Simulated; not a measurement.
# H_i (bond centre, by O) (0) in a 72-atom cell of SnO2 (P4_2/mnm), part 2 of 2

How does the lattice of SnO2 (P4_2/mnm) respond to H_i (bond centre, by O) at charge 0, and which states lie at the filling edge? The model is a cell of 72 host atoms with 1 H put in.

Plane-wave PAW DFT, r2SCAN; relaxation and single points of a defect supercell.

So far: The structure; Geometry, r2SCAN.

### 2. Geometry, r2SCAN (continued)

Level of this step: plane-wave PAW DFT, r2SCAN; relaxation of all atoms of a defect supercell; PAW set soft_1.

Step by step:

| step | energy less that of the first step (eV) | largest force component (eV/Å) |
| --- | --- | --- |
| 1 | 0.0000 | 34.7367 |
| 2 | -10.2728 | 9.8756 |
| 3 | -12.6782 | 2.8666 |
| 4 | -13.2405 | 1.0006 |
| 5 | -13.4577 | 1.5473 |
| 6 | -13.8153 | 1.7525 |
| 7 | -14.1792 | 3.2892 |
| 8 | -14.6251 | 3.3046 |
| 9 | -15.0679 | 1.8239 |
| 10 | -15.2059 | 0.6954 |
| 11 | -15.2472 | 0.0918 |
| 12 | -15.2481 | 0.0267 |
| 13 | -15.2483 | 0.0088 |

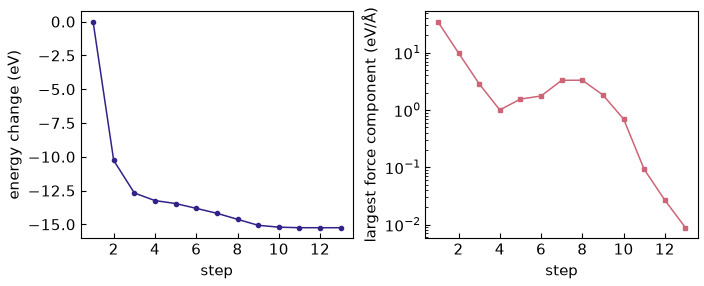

Energy and largest force along the relaxation.

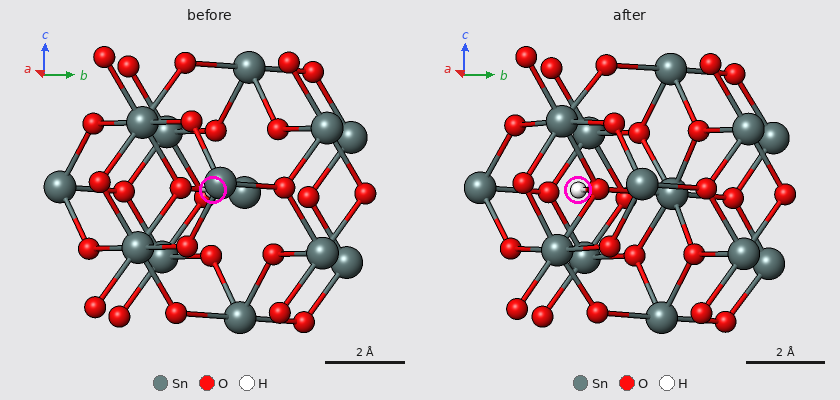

Before and after: the atoms that start within 5 Å of the centre. H73, which moves most, is ringed if it is among them. H lies hidden behind other atoms in this view.

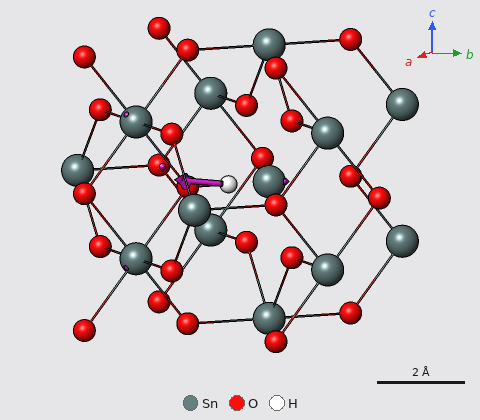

Displacements in the relaxation from the typed sites near the centre, scaled, the mean shift taken out; the longest in the cell stands for 1.49 Å.

The atoms that moved most (Å, from the sites as typed, ahead of the random displacement, the mean shift of all atoms taken out):

| atom | dx | dy | dz | length |
| --- | --- | --- | --- | --- |
| H73 | -0.249 | -1.467 | -0.005 | 1.488 |
| O28 | -0.210 | -0.122 | 0.000 | 0.242 |
| Sn25 | -0.068 | 0.162 | 0.000 | 0.176 |
| O9 | 0.116 | 0.095 | 0.000 | 0.150 |
| O27 | -0.032 | 0.098 | 0.000 | 0.103 |
| Sn62 | 0.064 | -0.045 | -0.057 | 0.097 |
| Sn68 | 0.063 | -0.045 | 0.057 | 0.096 |
| O35 | -0.007 | 0.057 | -0.024 | 0.063 |

The largest force component ends at 0.0088 eV/Å, within the tolerance of 0.02 eV/Å. The energy fell by 15.25 eV, counted from the randomly displaced start.

Neighbours of H73 at the end:

| atom | distance (Å) |
| --- | --- |
| O28 | 0.985 |
| O9 | 2.081 |
| O12 | 2.319 |
| O18 | 2.328 |
| Sn25 | 2.421 |
| O29 | 2.496 |
| O35 | 2.501 |
| Sn62 | 2.577 |
| Sn68 | 2.582 |

### 3. Single point on the relaxed structure

Defect states can disperse in a cell of this size, so the energy is taken again at a 2×2×2 shifted mesh, on the relaxed structure. This run also reports how far each state near the gap is spread, and the spin density at the nuclei.

The sampling is now a 2×2×2 shifted mesh.

File q0_M1.point/input.yaml:

```yaml
crystal:
  checkpoint: "../q0_M1.relax.run"
  host: checkpoint
basis:
  ecutwfc: 500
  xc_grid: 2
hamiltonian:
  xc: r2scan
  pseudopotentials: { kind: paw, paw: { folder: soft_1 } }
kpoints:
  mp_grid: { grid: [2, 2, 2], shift: [0.5, 0.5, 0.5] }
magnetization:
  spin_polarized: true
  initial_magnetization: 1
  spin_locking: { lock_magnetization: hard }
scf:
  occupations: { method: fermi_dirac, width: 0.01 }
  max_iter: 60
output:
  forces: true
  eigenvalues: true
  charged_corrections:
    epsilon: [4.6, 4.6, 4.91]
    static_epsilon: [13.48, 13.48, 10.42]
    defect_position: [0.326493, 0.673507, 0.5]
  eigenstates: { localisation: true }
  populations: true
  efg: {}
  band_densities: [{ bands: [v1, v1] }, { bands: [c1, c1] }]
  write_density: true
  write_potential: true
  volumetric_format: npy
checkpoint:
  read: "../q0_M1.relax.run"
  write: "../q0_M1.point.run"
  compress: false
  write_wavefunctions: false
  write_every: 100000
```

The run is started by

```bash
dft run input.yaml --threads 8 --pin off --max-ram 15073MiB --backend cpu --events-out ev --progress --plain --runs-dir out
```

Numbers of over 12 decimals in the logs are rounded to 6 here.

What it wrote:

```text
[...]
crystal.checkpoint: the structure is that of <dir>, a `relax` run, at its step 13: its result, under r2scan at a charge of 0 e; 73 atoms read, 0 with a starting moment; crystal.structure_sha256 for this input is
Sn: output.efg is read without spin–orbit coupling, which moves field gradients at and beside such atoms by some per cent and up to a factor of two; PAW files take it under magnetization.noncollinear and magnetization.spin_orbit
[...]
Crystal: 73 atoms, lattice volume = 869.415 Å³
Basis set: ecut = 500 eV, 22119 PW (Γ), exchange–correlation on 144×144×144 points (8 copies of the dense FFT grid, shifted against one another)
Bands: 386, of which v1, the nominal top of the filled ones, is band 313 counted from 1 (312 counted from 0)
Symmetry: 1 space group operations
[...]
k-points: 4 of 8 (time reversal used)
[...]
Stability of the state it starts from, as read at its close in the collinear treatment: not read, because the mixer in use, unlike msr1, does not test its closes by its own steps (another_mixer); its run was given moments
Starting moments: Σ|m| = 1 μB on 73 of 73 sites; this step starts from the density that it was given
[...]
SCF iter   8: F=-172245.867051 eV  HF=-172245.867051 eV  |F-HF|=2.61e-8  |Δ(HF+E_count)|=   8.93e-9  Δρ=1.06e-6 (↑9.73e-7 ↓1.06e-6)  dr2=1.73e-8  dr2_τ=2.76e-10  dr2_m=1.40e-10  M=1.000 μB ∫|m|=1.055 μB  ethr=8.82e-12  ⟨swp⟩=8.0  Hψ=16641  notcnv=0
SCF 1 converged in 8 iterations: F = -172245.867051 eV  dr2 = 1.73e-8
[...]
this state was not tested for a lower state beside it, because the mixer in use, unlike msr1, does not test its closes by its own steps (another_mixer; see scf.mixing.algorithm and scf.lower_state_search)
SCF converged after 8 iterations
Magnetization: 1.0000 μB (313.0000 up, 312.0000 down)
Absolute magnetization: 1.0365 μB (∫|ρ↑−ρ↓|, with the PAW one-centre terms)
[...]
Per-site moments (μB) at R_I (Å): [(0.00763182, 0.848600), (0.00697293, 0.848371), (0.00842148, 0.848600), [... 70 left out ...]
Free energy (F): -172245.867051 eV
[...]
Internal energy: -172245.867051 eV  (E = F + TS)
E sigma→0 (E₀):  -172245.867051 eV
Fermi energy:    11.792623 (↑ 12.519918, ↓ 10.308516) eV
[...]
--- Forces (eV/Å), atoms counted from 1 ---
  atom   1  Sn     0.00076243    -0.00011576     0.00271134
  atom   2  Sn    -0.00364226     0.00584126    -0.00004215
  [... 22 atoms left out ...]
  atom  25  Sn    -0.00369085     0.00288730    -0.00168425
  [... 1 atom left out ...]
  atom  27  O      0.01146963    -0.00988336     0.00175539
  atom  28  O     -0.00912554     0.00894751    -0.00717037
  atom  29  O      0.00804696     0.00777336     0.01219571
  atom  30  O     -0.00703564    -0.00553978    -0.01930816
  [... 4 atoms left out ...]
  atom  35  O      0.00607641     0.00644902     0.01643251
  atom  36  O     -0.00680375    -0.00438689    -0.01038642
  [... 25 atoms left out ...]
  atom  62  Sn     0.00372878    -0.00558723    -0.00205907
  [... 5 atoms left out ...]
  atom  68  Sn     0.00605228    -0.00423542    -0.00023966
  [... 4 atoms left out ...]
  atom  73  H     -0.00746369    -0.00881033     0.00776386
  max |Σ_I F_I| component: 1.63e-3 eV/Å
--- PAW observables at the nuclei: V_zz in 10²¹ V/m², potentials from the cell's mean, atoms counted from 1 ---
  [... 48 lines on atoms farther from the defect left out ...]
  atom  25  Sn V_zz =    -6.846495   η = 0.1419   by run symmetry: allowed
            electrostatic potential = -8174.960207 V   contact ρ = 1310757.308429 e/Å³   contact ρ_s (e/Å³): all electrons +5.829674, valence +5.702593
  [... 2 lines on atoms farther from the defect left out ...]
  atom  27  O  V_zz =    -9.912456   η = 0.1179   by run symmetry: allowed
[...]
atom  28  O  V_zz =    +8.048015   η = 0.2641   by run symmetry: allowed
[...]
atom  29  O  V_zz =   -10.292442   η = 0.1151   by run symmetry: allowed
[...]
atom  30  O  V_zz =   -10.277103   η = 0.1264   by run symmetry: allowed
[...]
atom  35  O  V_zz =   -10.296898   η = 0.1193   by run symmetry: allowed
[...]
atom  36  O  V_zz =   -10.277247   η = 0.1199   by run symmetry: allowed
[...]
atom  62  Sn V_zz =    +9.584577   η = 0.0516   by run symmetry: allowed
[...]
atom  68  Sn V_zz =    +9.591841   η = 0.0430   by run symmetry: allowed
[...]
atom  73  H  V_zz =    +3.373016   η = 0.0887   by run symmetry: allowed
[...]
--- Band table (eV; the first three rows and the last of 8) ---
[...]
[... further k-points left out ...]
--- Löwdin populations: 73 sites ---
  site symbol       q [e]    m [muB]
     0     Sn     12.1637     0.0247
     1     Sn     12.1569     0.0228
  [... 22 atoms left out ...]
    24     Sn     12.1655     0.0272
  [... 1 atom left out ...]
    26      O      6.8684     0.0079
    27      O      6.7138     0.0076
    28      O      6.8691     0.0088
    29      O      6.8617     0.0086
  [... 4 atoms left out ...]
    34      O      6.8691     0.0088
    35      O      6.8617     0.0086
  [... 25 atoms left out ...]
    61     Sn     12.1683     0.0307
  [... 5 atoms left out ...]
    67     Sn     12.1682     0.0307
  [... 4 atoms left out ...]
    72      H      0.6151     0.0018
  spilling = 0.005019 (of n_electrons = 625.000000)
--- Band densities, each state counted as filled ---
  window                                       electrons  max residual (eV)  cut levels
  bands: [v1, v1]                    1.000000 + 1.000000             2.0e-4           0
  bands: [c1, c1]                    1.000000 + 1.000000             5.9e-5           0
```

It took 6.5 min on 8 threads of Arm Neoverse N1, shared host; peak memory 11 GiB; 51 min of CPU time.

Under r2SCAN at a 2×2×2 shifted mesh the largest force component on this structure is 0.02 eV/Å.

From eigenstates.tsv, first k-point; energies on the run's zero. The participation number counts the atoms that a state is spread over, of 73; bands count from 0.

| spin | band | energy (eV) | occupation | participation | largest share on | share |
| --- | --- | --- | --- | --- | --- | --- |
| down | 306 | 8.369 | 1.00 | 32.4 | O54 | 0.06 |
| down | 307 | 8.381 | 1.00 | 31.3 | O11 | 0.07 |
| down | 308 | 8.461 | 1.00 | 33.0 | O60 | 0.07 |
| down | 309 | 8.479 | 1.00 | 35.3 | O58 | 0.05 |
| down | 310 | 8.500 | 1.00 | 35.6 | O24 | 0.06 |
| down | 311 | 8.798 | 1.00 | 44.2 | O60 | 0.03 |
| down | 312 | 11.820 | 0.00 | 69.9 | Sn62 | 0.02 |
| down | 313 | 13.313 | 0.00 | 50.9 | Sn68 | 0.05 |
| down | 314 | 13.374 | 0.00 | 52.4 | Sn25 | 0.03 |
| down | 315 | 13.567 | 0.00 | 68.9 | Sn62 | 0.02 |
| down | 316 | 14.111 | 0.00 | 61.7 | Sn7 | 0.03 |
| up | 307 | 8.363 | 1.00 | 31.2 | O11 | 0.07 |
| up | 308 | 8.443 | 1.00 | 32.9 | O60 | 0.07 |
| up | 309 | 8.461 | 1.00 | 35.3 | O58 | 0.05 |
| up | 310 | 8.482 | 1.00 | 35.5 | O24 | 0.06 |
| up | 311 | 8.780 | 1.00 | 44.2 | O60 | 0.03 |
| up | 312 | 11.772 | 1.00 | 69.8 | Sn62 | 0.02 |
| up | 313 | 13.265 | 0.00 | 50.5 | Sn68 | 0.05 |
| up | 314 | 13.328 | 0.00 | 52.0 | Sn25 | 0.04 |
| up | 315 | 13.521 | 0.00 | 68.8 | Sn62 | 0.02 |
| up | 316 | 14.065 | 0.00 | 61.7 | Sn7 | 0.03 |
| up | 317 | 14.328 | 0.00 | 39.3 | Sn62 | 0.07 |

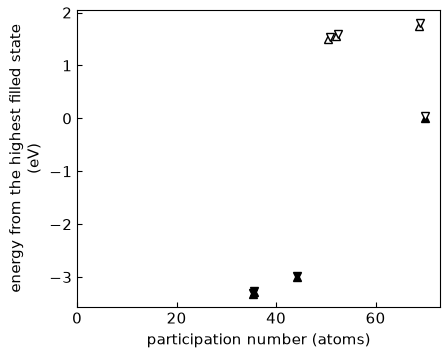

States next to the filling edge at the first k-point: energy against spread. Filled marks are occupied, open marks empty; triangles up and down are the spins.

Under r2SCAN at the first k-point of a 2×2×2 shifted mesh, the highest filled state is spin up, spread over 70 of 73 atoms, and the lowest empty one, 0.05 eV above it, is spin down, spread over 70 of 73 atoms.

Valence electrons by atom (Löwdin), nearest atoms first, with the excess over far atoms of the same element, which can also hold differences between inequivalent host sites (the log counts sites from 0):

| atom | distance from the centre (Å) | electrons | excess |
| --- | --- | --- | --- |
| O28 | 1.00 | 6.714 | -0.150 |
| Sn25 | 1.19 | 12.166 | 0.005 |
| H73 | 1.49 | 0.615 | - |
| O29 | 2.29 | 6.869 | 0.005 |
| O35 | 2.30 | 6.869 | 0.005 |
| O30 | 2.30 | 6.862 | -0.002 |
| O36 | 2.31 | 6.862 | -0.002 |
| Sn62 | 2.93 | 12.168 | 0.008 |

The atoms' spheres hold 0.58 of the 1 μB, none over 0.01 μB.

Contact couplings A = (2/3) μ0 ge μB gN μN ρs / (2S h), for each element's most abundant magnetic isotope:

| atom | isotope | distance from the centre (Å) | contact spin density (e/Å³) | A (MHz) |
| --- | --- | --- | --- | --- |
| Sn62 | 119Sn | 2.93 | 6.64 | -1648.1 |
| Sn68 | 119Sn | 2.93 | 6.63 | -1647.2 |
| Sn25 | 119Sn | 1.19 | 5.83 | -1448.0 |
| Sn7 | 119Sn | 4.15 | 5.58 | -1385.8 |
| Sn19 | 119Sn | 3.36 | 5.52 | -1370.7 |
| Sn31 | 119Sn | 3.36 | 5.52 | -1370.5 |
| Sn61 | 119Sn | 4.11 | 5.38 | -1337.2 |
| Sn32 | 119Sn | 3.85 | 5.38 | -1335.5 |
| Sn26 | 119Sn | 3.84 | 5.37 | -1334.6 |
| Sn56 | 119Sn | 5.32 | 5.35 | -1328.0 |

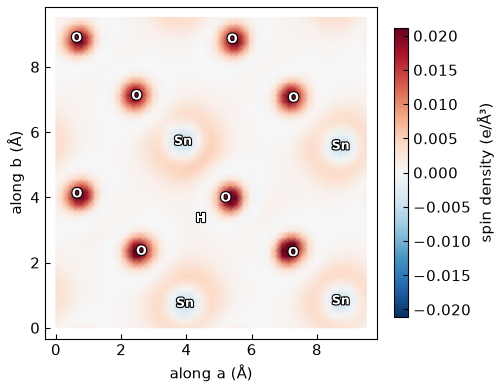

Spin density in the ab plane at fractional z = 0.500, through the centre, with atoms of Sn and O and H within 0.45 Å of it.

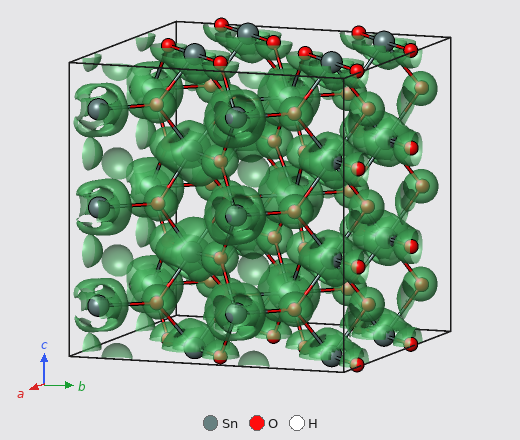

Surfaces of spin density = ±0.003 e/Å³, which hold about 50 % of the integral of its size. The two colours are the two signs.

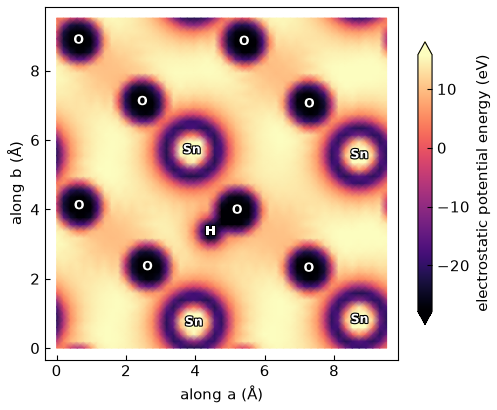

Electrostatic potential energy in the ab plane at fractional z = 0.500, through the centre, with atoms of Sn and O and H within 0.45 Å of it. With pseudopotentials it is smooth inside the atoms' cores, unlike the true potential.

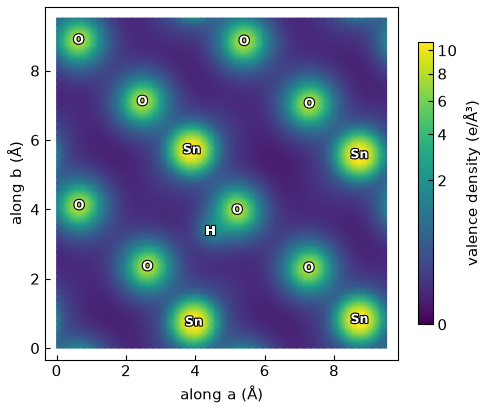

Valence density in the ab plane at fractional z = 0.500, through the centre, with atoms of Sn and O and H within 0.45 Å of it. It is the smooth field of the valence electrons, not physical close to the nuclei. The colour scale is stretched toward low values.

From the caveats of place-levels on the r2SCAN run of this state at a 2×2×2 shifted mesh, each cut to its opening words:

- charge 0 (1 μB): a band-filling correction moves a carrier to the host's band edge, which changes its energy by -0.853 eV
- charge 0 (1 μB): its displacements don't fall off away from the defect: farther atoms stand 0.021 Å off the host's places
- charge 0 (1 μB): flagged: stability check not made

### 4. Outcome

```
charge                                                                 : 0
total moment                                                           : 1.00 μB, locked in the input
energy gained in the first finished relaxation of this state as set up : 15.25 eV, from the start as set up
largest displacement from the places given at the start                : 1.49 Å
neighbours of H73                                                      : O 0.98, O 2.08, O 2.32, O 2.33, Sn 2.42, O 2.50, O 2.50 Å
highest filled state at the first k-point                              : spin up, spread over 70 of 73 atoms
lowest empty state at the first k-point                                : 0.05 eV above it, spin down, spread over 70 of 73 atoms
```

What this shows: At charge 0 the cell relaxes by 15.25 eV from its start (a figure that depends in part on that start) in its first finished relaxation; after the last one (r2SCAN) atoms stand up to 1.49 Å from the places given at the start; at the first k-point the highest filled state is spread over 70 of 73 atoms and the lowest empty one lies 0.05 eV above it. place-levels (r2SCAN) holds charge 0 at 1 μB, and puts (+1/0) at 1.81 eV (with band filling) (no change of the lowest state) and (0/−1) at 1.80 eV (with band filling) (no change of the lowest state) above the valence top, with a gap of 1.80 eV. The energy fell by 15.248 eV from the randomly displaced start; against the sites as typed, H73 ends farthest off, by 1.49 Å, once the mean shift is taken out. H73 ends 1.49 Å from where it was put, so the defect's name tells the start alone. Under r2SCAN at a 2×2×2 shifted mesh, the place-levels run that reads this state adds a band-filling term of -0.85 eV, which it does where it finds carriers beyond a band edge of the host. Under r2SCAN the spin or a carrier reads as spread out; as far as it is, those hyperfine couplings shrink as the cell grows and aren't those of a centre alone. Keep in mind: r2SCAN makes the gap too small and tends to spread out bound carriers; spin–orbit coupling, which can matter with heavy atoms, is left out.

[Logs are printed without paths, hosts, clocks, repeated set-up lines and the standing remarks that a program may print on its own settings, such as how far it seeks lower states.]

[Hosts, paths, dates, database ids (printed as entryN), source tags and the programs' standing remarks are cut or masked in the printed files.]

[A defect's name tells the site on which it was built; relaxed atoms can leave that site.]

[For some hosts the program warned that the k-mesh of the response run may be too coarse for force constants and the static dielectric constant; such warnings are not shown here.]
